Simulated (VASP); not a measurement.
# ZnCu₂SnSe₄ seen along its three axes

ZnCu₂SnSe₄ in the tetragonal space group I4̄; a = 5.767 Å and c = 11.508 Å. This is the relaxed structure, by PBE in VASP.

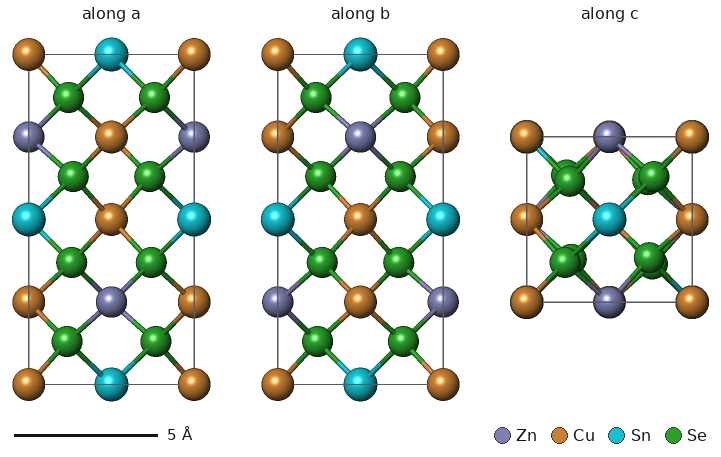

Down c the outline of the cell is a square, 5.77 Å on a side. The other two views show the cell's height c = 11.51 Å.

Atoms that lie behind one another merge in such a view: the 31 balls drawn show at 23 places down a, 23 places down b and 17 places down c.

Measured cost: 1.7 min on 8 MPI ranks of Intel Xeon Platinum 8124M at 3.00GHz (Skylake/Cascade Lake), shared host (VASP, cell relaxation, PBE, ZnCu2SnSe4, 8 atoms, k-mesh 5×5×5, cutoff 400 eV).
